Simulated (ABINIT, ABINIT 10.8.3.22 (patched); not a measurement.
## How the form of the self-energy moves the gap of MgO (Fm-3m)

Wanted: the gap of MgO (Fm-3m) under several approximations, with cost.

Calculated with ABINIT 10.8.3.22 (patched build); PBE and many-body steps on it, plane waves.

**The experiments to reproduce.**

- Gap 7.83 eV: direct gap at Gamma, low temperature; bulk crystal (literature value) (quoted in “The Band-Gap Studies of Short-Period CdO/MgO Superlattices”, 2021, pmc:8035356).

## 1. Starting point

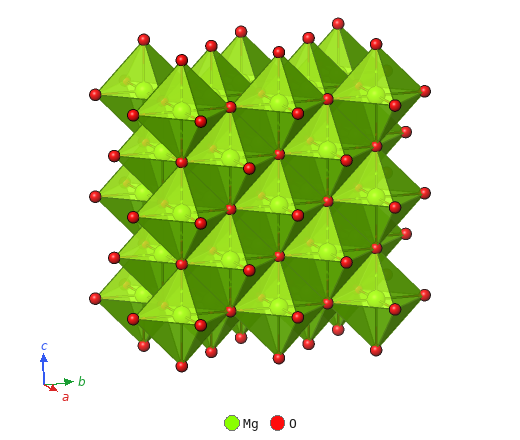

The cell as given, slightly off an axis (magnesium green, oxygen red). 1×2×2 cells are drawn. This picture shows the conventional cell, with its axes. Some periodic images of atoms are drawn too.

The cell and positions are those that the Materials Project relaxed with its own functionals (PBE, PBE+U or r2SCAN), kept fixed.

## 2. Empty states on the mesh, 4×4×4 mesh, 37 bands

This step: ABINIT 10.8.3.22 (patched build); DFT, PBE, plane waves, norm-conserving pseudopotentials.

The sums over transitions need many empty states on a uniform mesh; this step solves for them.

The input, run.abi:

```
acell 3*1.0 Angstrom
rprim 
  -0.000000000000 2.097001392700 2.097001392700
  2.097001392700 -0.000000000000 2.097001392700
  2.097001392700 2.097001392700 -0.000000000000
ntypat 2
znucl 12 8
natom 2
typat 1 2
xred 
  0.000000000000 0.000000000000 0.000000000000
  0.500000000000 0.500000000000 0.500000000000
pp_dirpath "pseudos"
pseudos "Mg.upf, O.upf"
ecut 38
ngkpt 4 4 4
nshiftk 1
shiftk 0 0 0
kptopt 1
chksymbreak 0
iscf -2
irdden 1
istwfk *1
nband 37
nbdbuf 4
tolwfr 1e-09
nstep 60
prtvol 0
indata_prefix "in"
outdata_prefix "out"
tmpdata_prefix "tmp"
```

The run is started by

```
$ abinit run.abi > log
```

Numbers of over 12 decimals in the logs are rounded to 6 here.

The log of the run:

```text
.Version 10.8.3.22 of ABINIT. v10.8.2 released Aug 2026.

 Symmetries : space group Fm -3 m (#225); Bravais cF (face-center cubic)
[... echo of the input left out ...]
== DATASET  1 ==================================================================
-   mpi_nproc: 1, omp_nthreads: -1 (-1 if OMP is not activated)

--- !DatasetInfo
iteration_state: {dtset: 1, }
dimensions: {natom: 2, nkpt: 8, mband: 37, nsppol: 1, nspinor: 1, nspden: 1, mpw: 1411, }
cutoff_energies: {ecut:  38.0, pawecutdg:  -1.0, }
[...]
1.08114    1.08114    1.59906    1.59906    1.59906    1.62719    2.05588    2.05588
   2.05588    2.25286    2.25286    2.28687    2.28687    2.28687    2.43490    2.62740
   2.62740    2.86865    2.86878    2.86890    2.91451
 prteigrs : prtvol=0 or 1, do not print more k-points.

== END DATASET(S) ==============================================================
================================================================================

 -outvars: echo values of variables after computation  --------
            nband          37
             nkpt           8
          spgroup         225
 [... the other variables as echoed above ...]

 Calculation completed.
```

The job ended after 6 s (1 MPI rank of Arm Neoverse V1, shared host; peak memory 0.06 GiB).

Numbers from this step:

```
gap                                                           : 4.895 eV
k of the valence top                                          : 0, 0, 0
k of the conduction bottom                                    : 0, 0, 0
least direct gap                                              : 4.895 eV
k points computed                                             : 8
lowest point of the top converged band, above the valence top : 60.2574 eV
```

On this mesh the gap is 4.895 eV.

The density comes from a self-consistent run that is not shown.

## 3. Screening, 4×4×4 mesh, 33 bands, screening to 152.4 eV

The RPA dielectric matrix is built and inverted for each q.

This step: RPA screening on PBE, plane waves, norm-conserving pseudopotentials.

run.abi, as its differences from that of step 2:

```diff
@@ -20,10 +20,11 @@
 chksymbreak 0
-iscf -2
-irdden 1
 istwfk *1
-nband 37
-nbdbuf 4
-tolwfr 1e-09
-nstep 60
-prtvol 0
+occopt 1
+irdwfk 1
+optdriver 3
+nband 33
+ecuteps 5.6
+inclvkb 2
+awtr 1
+symchi 1
 indata_prefix "in"
```

The run is started by

```
$ abinit run.abi > log
```

The log of the run:

```text
.Version 10.8.3.22 of ABINIT. v10.8.2 released Aug 2026.

 Symmetries : space group Fm -3 m (#225); Bravais cF (face-center cubic)
[... echo of the input left out ...]
== DATASET  1 ==================================================================
-   mpi_nproc: 1, omp_nthreads: -1 (-1 if OMP is not activated)

--- !DatasetInfo
iteration_state: {dtset: 1, }
dimensions: {natom: 2, nkpt: 8, mband: 33, nsppol: 1, nspinor: 1, nspden: 1, mpw: 1411, }
cutoff_energies: {ecut:  38.0, pawecutdg:  -1.0, }
electrons: {nelect:   1.60000000E+01, charge:   0.00000000E+00, occopt:   1.00000000E+00, tsmear:   1.00000000E-02, }

 SCREENING: Calculation of the susceptibility and dielectric matrices

 Based on a program developped by R.W. Godby, V. Olevano, G. Onida, and L. Reining.
 Incorporated in ABINIT by V. Olevano, G.-M. Rignanese, and M. Torrent.
.Using double precision arithmetic ; gwpc =  8

[... cell and pseudopotentials left out ...]
--------------------------------------------------------------------------------

 ==== K-mesh for the wavefunctions ====
 Number of points in the irreducible wedge :     8
[... list of points left out ...]
 Together with 48 symmetry operations and time-reversal symmetry
 yields    64 points in the full Brillouin Zone.

 ==== Q-mesh for the screening function ====
 Number of points in the irreducible wedge :     8
[... list of points left out ...]
 Together with 48 symmetry operations and time-reversal symmetry
 yields    64 points in the full Brillouin Zone.

 setmesh: FFT mesh size selected  =    24x   24x   24
          total number of points  =        13824

 vcoul_init : cutoff-mode = AUXILIARY_FUNCTION
 q-points for optical limit:   1
     1)      0.000010    0.000020    0.000030

- screening: taking advantage of time-reversal symmetry
- Maximum band index for partially occupied states nbvw = 8
- Remaining bands to be divided among processors   nbcw = 25
- Number of bands treated by each node ~25

 Number of electrons calculated from density =   16.0000; Expected =   16.0000
 average of density, n =  0.128557
 r_s =    1.2291
 omega_plasma =   34.5863 [eV]

 calculating chi0 at frequencies [eV] :
  1    0.000000E+00    0.000000E+00
  2    0.000000E+00    3.458631E+01

--------------------------------------------------------------------------------
  q-point number  1        q = ( 0.000000, 0.000000, 0.000000) [r.l.u.]
--------------------------------------------------------------------------------
[... chi0 elements left out ...]
 For q-point:  0.000010 0.000020 0.000030
  dielectric constant =   3.1896
  dielectric constant without local fields =   3.3956

  Average fulfillment of the sum rule on Im[epsilon] for q-point    1 :     36.86  [%]
[... wings left out ...]
  q-point number  2        q = ( 0.250000, 0.000000, 0.000000) [r.l.u.]
--------------------------------------------------------------------------------
[... chi0 elements left out ...]
  Average fulfillment of the sum rule on Im[epsilon] for q-point    2 :     54.84  [%]

 [... 6 further q-points ...]
```

It took 7.8 s on 1 MPI rank; peak memory 0.12 GiB.

This step gave:

```yaml
eps_infinity_with_local_fields_on_this_mesh_along_the_program_s_q_direction: 3.190
the_same_without_local_fields: 3.396
plasma_frequency: 34.59 eV
plane_waves_in_the_screening_matrix: 65
```

Local fields lower ε∞ by 6 %. On a Γ-centred mesh this coarse the value itself is usually too large, while a short band sum pulls it down.

## 4. G0W0, Godby-Needs plasmon pole

The self-energy is evaluated for the states that the input lists, and the levels follow from it, in one-shot runs by the linearised quasiparticle equation.

This step: G0W0 on PBE, plane waves, norm-conserving pseudopotentials.

run.abi, as its differences from that of step 3:

```diff
@@ -23,8 +23,15 @@
 irdwfk 1
-optdriver 3
+optdriver 4
 nband 33
+gwcalctyp 0
+ecutsigx 38
+symsigma 1
+nkptgw 1
+kptgw 
+  0.0000000000 0.0000000000 0.0000000000
+bdgw 
+  6 12
 ecuteps 5.6
-inclvkb 2
-awtr 1
-symchi 1
+irdscr 1
+ppmodel 1
 indata_prefix "in"
```

The run is started by

```
$ abinit run.abi > log
```

The log of the run:

```text
.Version 10.8.3.22 of ABINIT. v10.8.2 released Aug 2026.

 Symmetries : space group Fm -3 m (#225); Bravais cF (face-center cubic)
[... echo of the input left out ...]
== DATASET  1 ==================================================================
-   mpi_nproc: 1, omp_nthreads: -1 (-1 if OMP is not activated)

--- !DatasetInfo
iteration_state: {dtset: 1, }
dimensions: {natom: 2, nkpt: 8, mband: 33, nsppol: 1, nspinor: 1, nspden: 1, mpw: 1411, }
cutoff_energies: {ecut:  38.0, pawecutdg:  -1.0, }
electrons: {nelect:   1.60000000E+01, charge:   0.00000000E+00, occopt:   1.00000000E+00, tsmear:   1.00000000E-02, }

 SIGMA: Calculation of the GW corrections

 Based on a program developped by R.W. Godby, V. Olevano, G. Onida, and L. Reining.
 Incorporated in ABINIT by V. Olevano, G.-M. Rignanese, and M. Torrent.
.Using double precision arithmetic ; gwpc =  8

[... cell and pseudopotentials left out ...]
--------------------------------------------------------------------------------

 ==== K-mesh for the wavefunctions ====
 Number of points in the irreducible wedge :     8
[... list of points left out ...]
 Together with 48 symmetry operations and time-reversal symmetry
 yields    64 points in the full Brillouin Zone.

 ==== Q-mesh for screening function ====
 Number of points in the irreducible wedge :     8
[... list of points left out ...]
 Together with 48 symmetry operations and time-reversal symmetry
 yields    64 points in the full Brillouin Zone.

 vcoul_init : cutoff-mode = AUXILIARY_FUNCTION
 q-points for optical limit:   1
     1)      0.000010    0.000020    0.000030
 setmesh: FFT mesh size selected  =    32x   32x   32
          total number of points  =        32768

 Number of electrons calculated from density =   16.0000; Expected =   16.0000
 average of density, n =  0.128557
 r_s =    1.2291
 omega_plasma =   34.5863 [eV]

 === KS Band Gaps ===
  >>>> For spin  1
   Minimum direct gap =   4.8948 [eV], located at k-point      :   0.0000  0.0000  0.0000
   Fundamental gap    =   4.8948 [eV], Top of valence bands at :   0.0000  0.0000  0.0000
                                       Bottom of conduction at :   0.0000  0.0000  0.0000
 SIGMA fundamental parameters:
 PLASMON POLE MODEL  1
 number of plane-waves for SigmaX                 1411
 number of plane-waves for SigmaC and W             65
 number of plane-waves for wavefunctions          1411
 number of bands                                    33
 number of independent spin polarizations            1
 number of spinorial components                      1
 number of k-points in IBZ                           8
 number of q-points in IBZ                           8
 number of symmetry operations                      48
 number of k-points in BZ                           64
 number of q-points in BZ                           64
 number of frequencies for dSigma/dE                 9
 frequency step for dSigma/dE [eV]                0.25
 number of omega for Sigma on real axis              0
 max omega for Sigma on real axis  [eV]           0.00
 zcut for avoiding poles [eV]                     0.10

 EPSILON^-1 parameters (SCR file):
 dimension of the eps^-1 matrix on file             65
 dimension of the eps^-1 matrix used                65
 number of plane-waves for wavefunctions          1411
 number of bands                                    33
 number of q-points in IBZ                           8
 number of frequencies                               2
 number of real frequencies                          1
 number of imag frequencies                          1

 matrix elements of self-energy operator (all in [eV])

 Perturbative Calculation

--- !SelfEnergy_ee
iteration_state: {dtset: 1, }
kpoint     : [   0.000,    0.000,    0.000, ]
spin       : 1
KS_gap     :    4.895
QP_gap     :    7.007
Delta_QP_KS:    2.112
data: !SigmaeeData |
     Band     E0 <VxcDFT>   SigX SigC(E0)      Z dSigC/dE  Sig(E)    E-E0       E
        6   4.841 -20.158 -25.612   4.366   0.810  -0.234 -21.040  -0.882   3.958
        7   4.841 -20.158 -25.612   4.366   0.810  -0.234 -21.040  -0.882   3.958
        8   4.841 -20.158 -25.612   4.366   0.810  -0.234 -21.040  -0.882   3.958
        9   9.736 -13.556  -8.781  -3.340   0.857  -0.167 -12.326   1.230  10.966
       10  20.877  -9.636  -3.703  -4.227   0.869  -0.151  -8.153   1.484  22.361
       11  20.877  -9.636  -3.703  -4.227   0.869  -0.151  -8.153   1.484  22.361
       12  20.877  -9.636  -3.703  -4.227   0.869  -0.151  -8.153   1.484  22.361

== END DATASET(S) ==============================================================
================================================================================

 -outvars: echo values of variables after computation  --------
           etotal      0.0000000000E+00
            nband          33
             nkpt           8
          spgroup         225
 [... the other variables as echoed above ...]

 Calculation completed.
```

Wall time 2.5 s (1 MPI rank); peak memory 0.13 GiB.

This step gave:

- G0W0 gap on the points computed: 7.008 eV
- starting gap on the mesh: 4.895 eV
- k of the valence top: 0, 0, 0
- k of the conduction bottom: 0, 0, 0
- Z at the valence top: 0.81
- Z at the conduction bottom: 0.857
- least direct G0W0 gap on the computed points: 7.008 eV

The gap on the mesh goes from 4.89 eV to 7.01 eV, a correction of +2.11 eV.

## 5. G0W0, Hybertsen-Louie plasmon pole

run.abi, as its differences from that of step 4:

```diff
@@ -35,3 +35,3 @@
 irdscr 1
-ppmodel 1
+ppmodel 2
 indata_prefix "in"
```

The run is started by

```
$ abinit run.abi > log
```

The log of the run:

```text
.Version 10.8.3.22 of ABINIT. v10.8.2 released Aug 2026.

 Symmetries : space group Fm -3 m (#225); Bravais cF (face-center cubic)
[... echo of the input left out ...]
== DATASET  1 ==================================================================
-   mpi_nproc: 1, omp_nthreads: -1 (-1 if OMP is not activated)

--- !DatasetInfo
iteration_state: {dtset: 1, }
dimensions: {natom: 2, nkpt: 8, mband: 33, nsppol: 1, nspinor: 1, nspden: 1, mpw: 1411, }
cutoff_energies: {ecut:  38.0, pawecutdg:  -1.0, }
electrons: {nelect:   1.60000000E+01, charge:   0.00000000E+00, occopt:   1.00000000E+00, tsmear:   1.00000000E-02, }

 SIGMA: Calculation of the GW corrections

 Based on a program developped by R.W. Godby, V. Olevano, G. Onida, and L. Reining.
 Incorporated in ABINIT by V. Olevano, G.-M. Rignanese, and M. Torrent.
.Using double precision arithmetic ; gwpc =  8

[... cell and pseudopotentials left out ...]
--------------------------------------------------------------------------------

 ==== K-mesh for the wavefunctions ====
 Number of points in the irreducible wedge :     8
[... list of points left out ...]
 Together with 48 symmetry operations and time-reversal symmetry
 yields    64 points in the full Brillouin Zone.

 ==== Q-mesh for screening function ====
 Number of points in the irreducible wedge :     8
[... list of points left out ...]
 Together with 48 symmetry operations and time-reversal symmetry
 yields    64 points in the full Brillouin Zone.

 vcoul_init : cutoff-mode = AUXILIARY_FUNCTION
 q-points for optical limit:   1
     1)      0.000010    0.000020    0.000030
 setmesh: FFT mesh size selected  =    32x   32x   32
          total number of points  =        32768

 Number of electrons calculated from density =   16.0000; Expected =   16.0000
[...]
number of q-points in BZ                           64
 number of frequencies for dSigma/dE                 9
 frequency step for dSigma/dE [eV]                0.25
 number of omega for Sigma on real axis              0
 max omega for Sigma on real axis  [eV]           0.00
 zcut for avoiding poles [eV]                     0.10

 EPSILON^-1 parameters (SCR file):
 dimension of the eps^-1 matrix on file             65
 dimension of the eps^-1 matrix used                65
 number of plane-waves for wavefunctions          1411
 number of bands                                    33
 number of q-points in IBZ                           8
 number of frequencies                               2
 number of real frequencies                          1
 number of imag frequencies                          1

 matrix elements of self-energy operator (all in [eV])

 Perturbative Calculation

--- !SelfEnergy_ee
iteration_state: {dtset: 1, }
kpoint     : [   0.000,    0.000,    0.000, ]
spin       : 1
KS_gap     :    4.895
QP_gap     :    7.298
Delta_QP_KS:    2.403
data: !SigmaeeData |
     Band     E0 <VxcDFT>   SigX SigC(E0)      Z dSigC/dE  Sig(E)    E-E0       E
        6   4.841 -20.158 -25.612   3.766   0.891  -0.122 -21.663  -1.505   3.335
        7   4.841 -20.158 -25.612   3.766   0.891  -0.122 -21.663  -1.505   3.335
        8   4.841 -20.158 -25.612   3.766   0.891  -0.122 -21.663  -1.505   3.335
        9   9.736 -13.556  -8.781  -3.783   0.904  -0.106 -12.659   0.897  10.633
       10  20.877  -9.636  -3.703  -4.512   0.909  -0.100  -8.344   1.293  22.170
       11  20.877  -9.636  -3.703  -4.512   0.909  -0.100  -8.344   1.293  22.170
       12  20.877  -9.636  -3.703  -4.512   0.909  -0.100  -8.344   1.293  22.170

== END DATASET(S) ==============================================================
================================================================================

 -outvars: echo values of variables after computation  --------
           etotal      0.0000000000E+00
            nband          33
             nkpt           8
          spgroup         225
 [... the other variables as echoed above ...]

 Calculation completed.
```

Run time: 2.4 s. Hardware: 1 MPI rank; peak memory 0.13 GiB.

Numbers from this step:

```
G0W0 gap on the points computed              : 7.298 eV
starting gap on the mesh                     : 4.895 eV
k of the valence top                         : 0, 0, 0
k of the conduction bottom                   : 0, 0, 0
Z at the valence top                         : 0.891
Z at the conduction bottom                   : 0.904
least direct G0W0 gap on the computed points : 7.298 eV
```

Against G0W0 in ABINIT (4×4×4 mesh, 33 bands, screening to 152.4 eV, Godby-Needs plasmon pole), the gap moves by +0.290 eV.

## 6. G0W0, von der Linden-Horsch plasmon pole

run.abi, as its differences from that of step 5:

```diff
@@ -35,3 +35,3 @@
 irdscr 1
-ppmodel 2
+ppmodel 3
 indata_prefix "in"
```

The run is started by

```
$ abinit run.abi > log
```

The log of the run:

```text
.Version 10.8.3.22 of ABINIT. v10.8.2 released Aug 2026.

 Symmetries : space group Fm -3 m (#225); Bravais cF (face-center cubic)
[... echo of the input left out ...]
== DATASET  1 ==================================================================
-   mpi_nproc: 1, omp_nthreads: -1 (-1 if OMP is not activated)

--- !DatasetInfo
iteration_state: {dtset: 1, }
dimensions: {natom: 2, nkpt: 8, mband: 33, nsppol: 1, nspinor: 1, nspden: 1, mpw: 1411, }
cutoff_energies: {ecut:  38.0, pawecutdg:  -1.0, }
[...]
10  20.877  -9.636  -3.703  -4.444   0.917  -0.091  -8.271   1.365  22.242
       11  20.877  -9.636  -3.703  -4.444   0.917  -0.091  -8.271   1.365  22.242
       12  20.877  -9.636  -3.703  -4.444   0.917  -0.091  -8.271   1.365  22.242

== END DATASET(S) ==============================================================
================================================================================

 -outvars: echo values of variables after computation  --------
           etotal      0.0000000000E+00
            nband          33
             nkpt           8
          spgroup         225
 [... the other variables as echoed above ...]

 Calculation completed.
```

Run time: 2.2 s. Hardware: 1 MPI rank; peak memory 0.13 GiB.

This step gave:

```
G0W0 gap on the points computed              : 7.075 eV
starting gap on the mesh                     : 4.895 eV
k of the valence top                         : 0, 0, 0
k of the conduction bottom                   : 0, 0, 0
least direct G0W0 gap on the computed points : 7.075 eV
```

Against G0W0 in ABINIT (4×4×4 mesh, 33 bands, screening to 152.4 eV, Godby-Needs plasmon pole), the gap moves by +0.067 eV.

## 7. G0W0, Engel-Farid plasmon pole

run.abi, as its differences from that of step 6:

```diff
@@ -35,3 +35,3 @@
 irdscr 1
-ppmodel 3
+ppmodel 4
 indata_prefix "in"
```

The run is started by

```
$ abinit run.abi > log
```

The log of the run:

```text
.Version 10.8.3.22 of ABINIT. v10.8.2 released Aug 2026.

 Symmetries : space group Fm -3 m (#225); Bravais cF (face-center cubic)
[... echo of the input left out ...]
== DATASET  1 ==================================================================
-   mpi_nproc: 1, omp_nthreads: -1 (-1 if OMP is not activated)

--- !DatasetInfo
iteration_state: {dtset: 1, }
dimensions: {natom: 2, nkpt: 8, mband: 33, nsppol: 1, nspinor: 1, nspden: 1, mpw: 1411, }
cutoff_energies: {ecut:  38.0, pawecutdg:  -1.0, }
[...]
10  20.877  -9.636  -3.703  -4.308   0.880  -0.136  -8.205   1.432  22.308
       11  20.877  -9.636  -3.703  -4.308   0.880  -0.136  -8.205   1.432  22.308
       12  20.877  -9.636  -3.703  -4.308   0.880  -0.136  -8.205   1.432  22.308

== END DATASET(S) ==============================================================
================================================================================

 -outvars: echo values of variables after computation  --------
           etotal      0.0000000000E+00
            nband          33
             nkpt           8
          spgroup         225
 [... the other variables as echoed above ...]

 Calculation completed.
```

Wall time 2.2 s (1 MPI rank); peak memory 0.13 GiB.

This step gave:

- G0W0 gap on the points computed: 7.012 eV
- starting gap on the mesh: 4.895 eV
- k of the valence top: 0, 0, 0
- k of the conduction bottom: 0, 0, 0
- least direct G0W0 gap on the computed points: 7.012 eV

Against G0W0 in ABINIT (4×4×4 mesh, 33 bands, screening to 152.4 eV, Godby-Needs plasmon pole), the gap moves by +0.004 eV.

(Continued in part 2 of 2.)

[Paths, hosts, dates, memory and timing lines, banners, echoed tables and standing remarks are left out of the program output.]

[Logs are printed without paths, hosts, clocks, repeated set-up lines and the standing remarks that a program may print on its own settings, such as how far it seeks lower states.]

[Runs of the session that timed out or met a known fault of the program may be left out.]

[Hosts, paths, dates, database ids (printed as entryN), source tags and the programs' standing remarks are cut or masked in the printed files.]

[G0W0 gaps are taken among the corrected bands and points alone; a level outside them can change the order at an edge.]

[Where the unnamed code stands beside ABINIT at settings called matched, ABINIT's density can come from a denser mesh and the files from another edition; pairs whose starting gaps differed by over 0.03 eV were left out, so agreement reads better than it is.]
